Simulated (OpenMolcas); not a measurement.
# Tc³⁺ among point charges: CASSCF and CASPT2 levels and susceptibility, part 2 of 2

Aim: the splitting of the states of Tc³⁺ in the field of 4 point charges, its lowest levels with spin-orbit coupling and its magnetic susceptibility.

OpenMolcas 26.06; ANO-RCC-VDZP, DKH2, active space 4 electrons in 5 orbitals (4d), orbitals: per spin and parity. Surroundings: 4 point charges of -2 e arranged as a square (D4h), 2.05 Å from the ion. The steps go on from the part before.

## (6) State interaction with spin-orbit coupling

Input file a.inp:

```
&RASSI
NrOfJobIphs=3 5 45 50
1 2 3 4 5
1 2 3 4 5 6 7 8 9 10 11 12 13 14 15 16 17 18 19 20 21 22 23 24 25 26 27
28 29 30 31 32 33 34 35 36 37 38 39 40 41 42 43 44 45
1 2 3 4 5 6 7 8 9 10 11 12 13 14 15 16 17 18 19 20 21 22 23 24 25 26 27
28 29 30 31 32 33 34 35 36 37 38 39 40 41 42 43 44 45 46 47 48 49 50
IphNames
JOB001
JOB002
JOB003
EJob
SpinOrbit
DIPRint=1.0
SOCoupling=1000.0
Subsets=2
Property=9
'ANGMOM' 1 'ANGMOM' 2 'ANGMOM' 3 'MLTPL  1' 1 'MLTPL  1' 2 'MLTPL  1' 3
'AMFI' 1 'AMFI' 2 'AMFI' 3
SOProperty=3
'ANGMOM' 1 'ANGMOM' 2 'ANGMOM' 3
```

On the command line:

```sh
> OMP_NUM_THREADS=1 MOLCAS_MEM=1689 MOLCAS_PROJECT=a pymolcas a.inp > a.log
```

Standard output:

```text
SPIN-FREE ENERGIES:
  (Shifted by EMIN (a.u.) =      -4287.0030856775)

 SF State       Relative EMIN(au)   Rel lowest level(eV)    D:o, cm**(-1)      L_eff

     1             0.0000000000        0.0000000000              0.0000         2.0
     2             0.0391547916        1.0654561572           8593.4834         2.0
     6             0.0688859943        1.8744833985          15118.7282         3.6
     7             0.0745663247        2.0290530636          16365.4166         3.8
     8             0.0745663247        2.0290530636          16365.4166         3.8
     9             0.0793721166        2.1598253228          17420.1660         3.2
    10             0.0793721166        2.1598253228          17420.1660         3.2
    11             0.0844761206        2.2987123474          18540.3654         4.4
    12             0.0962624274        2.6194340930          21127.1608         3.7
    13             0.0965716079        2.6278473242          21195.0181         4.1
    14             0.0998722631        2.7176627274          21919.4281         2.9
     3             0.1046446686        2.8475264948          22966.8501         1.9
     4             0.1046446686        2.8475264948          22966.8501         1.9
    51             0.1091071176        2.9689559190          23946.2444         5.0
    52             0.1100687088        2.9951221477          24157.2893         5.3
    53             0.1110841403        3.0227534471          24380.1507         5.2
    54             0.1110841403        3.0227534471          24380.1507         5.2
    55             0.1130240827        3.0755419706          24805.9189         4.2
    15             0.1144007084        3.1130018644          25108.0533         4.0
    16             0.1144007084        3.1130018644          25108.0533         4.0
    17             0.1233838601        3.3574458744          27079.6272         4.3
    56             0.1259367111        3.4269124896          27639.9133         4.0
    57             0.1259367111        3.4269124896          27639.9133         4.0
    58             0.1263852516        3.4391178976          27738.3565         2.7
    18             0.1276001254        3.4721762979          28004.9905         2.9
    19             0.1287970219        3.5047455109          28267.6789         3.1
    20             0.1287970219        3.5047455109          28267.6789         3.1
    21             0.1338851056        3.6431993219          29384.3842         3.0
     5             0.1364231163        3.7122621104          29941.4132         1.9
    59             0.1383540157        3.7648045602          30365.1966         4.1
    22             0.1410761665        3.8388780572          30962.6396         3.6
    60             0.1431228452        3.8945710223          31411.8337         3.6
    61             0.1439055734        3.9158701416          31583.6227         3.7
    23             0.1547414191        4.2107285240          33961.8159         3.8
    25             0.1588843206        4.3234626162          34871.0777         4.1
    24             0.1588843206        4.3234626162          34871.0777         4.1
    62             0.1616939593        4.3999167812          35487.7221         4.7
    63             0.1616939593        4.3999167812          35487.7221         4.7
    64             0.1621930167        4.4134968251          35597.2526         4.1
    26             0.1649172029        4.4876257069          36195.1423         3.8
Eigenvalues of complex Hamiltonian:
   -----------------------------------
  (Shifted by EMIN (a.u.) =      -4287.0030856775)

 SO State       Relative EMIN(au)   Rel lowest level(eV)    D:o, cm**(-1)     J-value

     1            -0.0013457548        0.0000000000              0.0000         1.5
     2            -0.0013345865        0.0003039051              2.4512         1.5
     3            -0.0007730879        0.0155830602            125.6859         2.1
     4            -0.0007730879        0.0155830602            125.6859         2.1
     5            -0.0005827755        0.0207617253            167.4546         2.3
     6             0.0382333059        1.0770011068           8686.5997         2.3
     7             0.0384092944        1.0817899983           8725.2248         2.1
     8             0.0384092944        1.0817899983           8725.2248         2.1
     9             0.0389044364        1.0952634988           8833.8959         1.5
    10             0.0389245412        1.0958105778           8838.3084         1.5
    11             0.0669878003        1.8594507602          14997.4818         3.6
    12             0.0672165883        1.8656763988          15047.6950         3.6
    13             0.0672165883        1.8656763985          15047.6950         3.6
    14             0.0698622030        1.9376672423          15628.3403         3.0
    15             0.0700316387        1.9422778238          15665.5271         3.1
    16             0.0741969269        2.0556210894          16579.7022         3.5
    17             0.0741969269        2.0556210890          16579.7022         3.5
    18             0.0762734632        2.1121265217          17035.4493         3.0
    19             0.0767346857        2.1246770240          17136.6759         3.2
    20             0.0768725685        2.1284290055          17166.9377         3.5
    21             0.0773018371        2.1401100009          17261.1512         3.4
    22             0.0792553991        2.1932691312          17689.9085         3.0
    23             0.0792553991        2.1932691309          17689.9085         3.0
    24             0.0798251142        2.2087718675          17814.9465         3.0
    25             0.0814995887        2.2543366403          18182.4512         3.1
    26             0.0833206444        2.3038900914          18582.1268         4.2
    27             0.0833206444        2.3038900913          18582.1268         4.2
    28             0.0840839165        2.3246597826          18749.6456         4.4
    29             0.0927778922        2.5612349120          20657.7527         2.3
    30             0.0927778922        2.5612349124          20657.7527         2.3
    31             0.0949520882        2.6203978000          21134.9336         2.3
    32             0.0955954491        2.6379045421          21276.1350         2.8
    33             0.0973024004        2.6843530543          21650.7675         2.7
    34             0.0973024004        2.6843530536          21650.7675         2.7
    35             0.0986607451        2.7213154949          21948.8897         2.4
    36             0.0986607451        2.7213154952          21948.8897         2.4
    37             0.0991153099        2.7336848353          22048.6551         2.5
    38             0.1022825955        2.8198710654          22743.7940         2.1
    39             0.1022825955        2.8198710654          22743.7940         2.1
    40             0.1029551511        2.8381722358          22891.4029         2.5
    41             0.1032680713        2.8466872292          22960.0809         2.7
Weights of the five most important spin-orbit-free states for each spin-orbit state.

 SO State  Total energy (au)           Spin-free states, spin, and weights
 -------------------------------------------------------------------------------------------------------
    1        -0.001346       1 2.0  0.9768    2 2.0  0.0154    8 1.0  0.0014    7 1.0  0.0014   20 1.0  0.0012
    2        -0.001335       1 2.0  0.9772    2 2.0  0.0153    8 1.0  0.0014    7 1.0  0.0014   20 1.0  0.0012
    3        -0.000773       1 2.0  0.9901    2 2.0  0.0040    8 1.0  0.0016   18 1.0  0.0014   20 1.0  0.0011
    4        -0.000773       1 2.0  0.9901    2 2.0  0.0040    7 1.0  0.0016   18 1.0  0.0014   19 1.0  0.0011
    5        -0.000583       1 2.0  0.9947   18 1.0  0.0019    8 1.0  0.0006    7 1.0  0.0006   20 1.0  0.0004
    6         0.038233       2 2.0  0.9852   14 1.0  0.0074   10 1.0  0.0018    9 1.0  0.0018    4 2.0  0.0007
    7         0.038409       2 2.0  0.9820   14 1.0  0.0055    1 2.0  0.0042   10 1.0  0.0040   16 1.0  0.0011
    8         0.038409       2 2.0  0.9820   14 1.0  0.0055    1 2.0  0.0042    9 1.0  0.0040   15 1.0  0.0011
    9         0.038904       2 2.0  0.9711    1 2.0  0.0162   10 1.0  0.0035    9 1.0  0.0035   16 1.0  0.0010
   10         0.038925       2 2.0  0.9724    1 2.0  0.0160    9 1.0  0.0032   10 1.0  0.0032   16 1.0  0.0010
   11         0.066988       6 1.0  0.8740    8 1.0  0.0354    7 1.0  0.0354   10 1.0  0.0189    9 1.0  0.0189
   12         0.067217       6 1.0  0.8773    8 1.0  0.0734    9 1.0  0.0263   53 0.0  0.0043   10 1.0  0.0039
```

Time for these steps: 20 s (1 thread, shared host).

States without spin-orbit coupling:

| state | degeneracy | E (cm-1) | free-ion L (%) |
| --- | --- | --- | --- |
| 5B1 | 1 | 0 | D (100) |
| 5B2 | 1 | 8593 | D (100) |
| 3A2 | 1 | 15119 | H (42) |
| 3E | 2 | 16365 | G (39) |
| 3E | 2 | 17420 | F (39) |
| 3B1 | 1 | 18540 | H (55) |
| 3A2 | 1 | 21127 | G (34) |
| 3A1 | 1 | 21195 | G (52) |
| 3B1 | 1 | 21919 | F (51) |
| 5E | 2 | 22967 | D (100) |
| 1B1 | 1 | 23946 | I (60) |
| 1A1 | 1 | 24157 | I (70) |
| 1E | 2 | 24380 | I (70) |
| 1B2 | 1 | 24806 | I (31) |
| 3E | 2 | 25108 | H (46) |
| 3B2 | 1 | 27080 | H (49) |
| 1E | 2 | 27640 | G (29) |
| 1A1 | 1 | 27738 | D (42) |
| 3B2 | 1 | 28005 | F (59) |
| 3E | 2 | 28268 | F (40) |
| 3A2 | 1 | 29384 | P (44) |
| 5A1 | 1 | 29941 | D (100) |
| 1A2 | 1 | 30365 | G (70) |
| 3A1 | 1 | 30963 | G (55) |

With spin-orbit coupling:

| E (cm-1) | Degeneracy | Label | 2S+1 | g |
| --- | --- | --- | --- | --- |
| 0.0 | 1 | A1 | 5 |  |
| 2.5 | 1 | A2 | 5 |  |
| 125.7 | 2 | E | 5 | 0.00 0.00 3.49 |
| 167.5 | 1 | B1 | 5 |  |
| 8687 | 1 | B2 | 5 |  |
| 8725 | 2 | E | 5 | 0.00 0.00 4.49 |
| 8834 | 1 | A1 | 5 |  |
| 8838 | 1 | A2 | 5 |  |
| 14997 | 1 | A1 | 3 |  |
| 15048 | 2 | E | 3 | 0.00 0.00 3.56 |
| 15628 | 1 | B2 | 3 |  |
| 15666 | 1 | B1 | 3 |  |
| 16580 | 2 | E | 3 | 0.00 0.00 2.94 |
| 17035 | 1 | B2 | 3 |  |
| 17137 | 1 | B1 | 3 |  |
| 17167 | 1 | A1 | 3 |  |
| 17261 | 1 | A2 | 3 |  |
| 17690 | 2 | E | 3 | 0.00 0.00 1.90 |
| 17815 | 1 | A1 | 3 |  |
| 18182 | 1 | A2 | 3 |  |
| 18582 | 2 | E | 3 | 0.00 0.00 2.92 |
| 18750 | 1 | B2 | 3 |  |
| 20658 | 2 | E | 3 | 0.00 0.00 1.24 |
| 21135 | 1 | A1 | 3 |  |

The table of states holds 24 of 76 computed; the rest, higher up, is left out. Principal g values are given for doublets only; a zero marks a field direction without first-order Zeeman splitting.

Powder χT (cm³ K/mol): 1.25 at 2 K, 1.53 at 5 K, 1.63 at 10 K, 1.75 at 20 K, 2.06 at 50 K, 2.38 at 100 K, 2.52 at 150 K, 2.59 at 200 K, 2.63 at 250 K, 2.66 at 300 K.

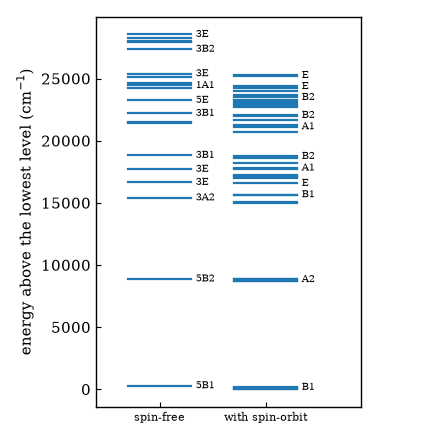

The states in the field without (left) and with (right) spin-orbit coupling.

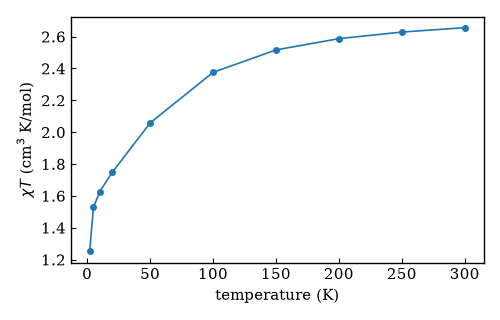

χT against temperature.

## (7) CASPT2: IPEA 0.25, imaginary shift 0.1 (closed shells correlated: 4s 4p)

Input file a.inp:

```
>>> COPY JOB001 $Project.JobIph
&CASPT2
Multistate=5 1 2 3 4 5
NoMult
Frozen=8 6
IPEA=0.25
Imaginary=0.1
MaxIter=60
WThr=0.0 0.3 0.05
PrWF=0.5
NoMix
>>> COPY JOB002 $Project.JobIph
&CASPT2
Multistate=45 1 2 3 4 5 6 7 8 9 10 11 12 13 14 15 16 17 18 19 20 21 22
23 24 25 26 27 28 29 30 31 32 33 34 35 36 37 38 39 40 41 42 43 44 45
NoMult
Frozen=8 6
IPEA=0.25
Imaginary=0.1
MaxIter=60
WThr=0.0 0.3 0.05
PrWF=0.5
NoMix
>>> COPY JOB003 $Project.JobIph
&CASPT2
Multistate=50 1 2 3 4 5 6 7 8 9 10 11 12 13 14 15 16 17 18 19 20 21 22
23 24 25 26 27 28 29 30 31 32 33 34 35 36 37 38 39 40 41 42 43 44 45 46
47 48 49 50
NoMult
Frozen=8 6
IPEA=0.25
Imaginary=0.1
MaxIter=60
WThr=0.0 0.3 0.05
PrWF=0.5
NoMix
```

Standard output, cut to the lines that bear on the results:

```text
[...]
      Active orbitals                            5   0
[...]
      E2 (Variational):          -0.2179903055
      Total energy:           -4287.2210759831
[...]
::    CASPT2 Root  1     Total energy:  -4287.22107598
::    CASPT2 Root  2     Total energy:  -4287.18005229
[...]
::    CASPT2 Root 27     Total energy:  -4286.99363396
::    CASPT2 Root 28     Total energy:  -4286.99363397
::    CASPT2 Root 29     Total energy:  -4286.98698111
::    CASPT2 Root 30     Total energy:  -4286.98148053
```

Time for this run: 5.5 s (1 thread, shared host).

SS-CASPT2: lowest energy less the reference's lowest, -0.2180 hartree; reference weights 0.937 to 0.953.

States without spin-orbit coupling:

| state | degeneracy | E (cm-1) | free-ion L (%) |
| --- | --- | --- | --- |
| 5B1 | 1 | 0 | D (100) |
| 5B2 | 1 | 9004 | D (100) |
| 3A2 | 1 | 11248 | H (42) |
| 3E | 2 | 13598 | G (39) |
| 3E | 2 | 15002 | F (39) |
| 3B1 | 1 | 16628 | H (55) |
| 3A2 | 1 | 18654 | G (34) |
| 3A1 | 1 | 19110 | G (52) |
| 3B1 | 1 | 19526 | F (51) |
| 1B1 | 1 | 19806 | I (60) |
| 1B2 | 1 | 19846 | I (31) |
| 1A1 | 1 | 20537 | I (70) |
| 1E | 2 | 21825 | I (70) |
| 3E | 2 | 22954 | H (46) |
| 5E | 2 | 23228 | D (100) |
| 1E | 2 | 23550 | G (29) |
| 1A1 | 1 | 24561 | D (42) |
| 3B2 | 1 | 25152 | F (59) |
| 3B2 | 1 | 25685 | H (49) |
| 1B1 | 1 | 26431 | F (32) |
| 1A2 | 1 | 27101 | G (70) |
| 3E | 2 | 27174 | F (40) |
| 3A2 | 1 | 27270 | P (44) |
| 1A1 | 1 | 27543 | G (80) |

With spin-orbit coupling:

| E (cm-1) | Degeneracy | Label | 2S+1 | g |
| --- | --- | --- | --- | --- |
| 0 | 1 | A1 | 5 |  |
| 3 | 1 | A2 | 5 |  |
| 130 | 2 | E | 5 | 0.00 0.00 3.51 |
| 170 | 1 | B1 | 5 |  |
| 9060 | 1 | B2 | 5 |  |
| 9100 | 2 | E | 5 | 0.00 0.00 4.45 |
| 9200 | 1 | A1 | 5 |  |
| 9220 | 1 | A2 | 5 |  |
| 11250 | 1 | A1 | 3 |  |
| 11290 | 2 | E | 3 | 0.00 0.00 3.82 |
| 12870 | 1 | B2 | 3 |  |
| 12900 | 1 | B1 | 3 |  |
| 13800 | 2 | E | 3 | 0.00 0.00 3.08 |
| 14370 | 1 | A1 | 3 |  |
| 14530 | 1 | A2 | 3 |  |
| 14580 | 1 | B2 | 3 |  |
| 14710 | 1 | B1 | 3 |  |
| 15280 | 2 | E | 3 | 0.00 0.00 1.79 |
| 15380 | 1 | A1 | 3 |  |
| 15810 | 1 | A2 | 3 |  |
| 16660 | 2 | E | 3 | 0.00 0.00 2.98 |
| 16840 | 1 | B2 | 3 |  |
| 18440 | 2 | E | 3 | 0.00 0.00 1.51 |
| 18850 | 1 | A1 | 3 |  |

Powder χT (cm³ K/mol): 1.07 at 2 K, 1.49 at 5 K, 1.63 at 10 K, 1.76 at 20 K, 2.07 at 50 K, 2.39 at 100 K, 2.53 at 150 K, 2.60 at 200 K, 2.64 at 250 K, 2.66 at 300 K.

## (8) The methods side by side

A. CASSCF
B. SS-CASPT2, IPEA 0.25, imaginary shift 0.1 (closed shells correlated: 4s 4p)

| method | ground state | first state of that spin (cm-1) | first gap with spin-orbit (cm-1) | χT at 300 K |
| --- | --- | --- | --- | --- |
| A | 5B1 | 5B2 8593 | 2.5 | 2.66 |
| B | 5B1 | 5B2 9004 | 3.5 | 2.66 |

## (9) Results

The summary covers parts 1 to 2.

| quantity | value |
| --- | --- |
| method | SS-CASPT2, IPEA 0.25, imaginary shift 0.1 (closed shells correlated: 4s 4p) |
| spin-free ground state | 5B1, 1-fold in its orbital part |
| first state of the same spin within the active space | 5B2 at 9000 cm⁻¹ |
| lowest level | 1-fold A1 |
| next level | 3.5 cm⁻¹ |
| χT at 300 K | 2.66 cm³ K/mol |
| effective moment at 300 K | 4.62 μB |

Cost by method:

| method | time of its own steps | time with the reference |
| --- | --- | --- |
| A. CASSCF | 20 s | 20 s |
| B. SS-CASPT2, IPEA 0.25, imaginary shift 0.1, +4s 4p | 5.5 s | 25 s |

Times are of one thread on a shared host.

What this shows: The spin-free ground state (5B1) comes to 100 % from free-ion D terms and keeps the highest spin of the shell. χT at 300 K is 2.66, against 3.01 cm³ K/mol for the spin alone, so spin-orbit coupling lowers it. An active space of the d shell alone favours high spin; real ions in strong fields can be low spin. The field of point charges can differ much from that of real complexes. With metal d orbitals alone active, the gaps between spin states are rough; where two lie within a few thousand cm-1, their order is open. Point charges carry no covalency, so the field is a model and not that of real ligands.

Run times: of two timed runs behind this, the shorter took 5.5 s of wall time and the longer 20 s, on one thread (processor not recorded).
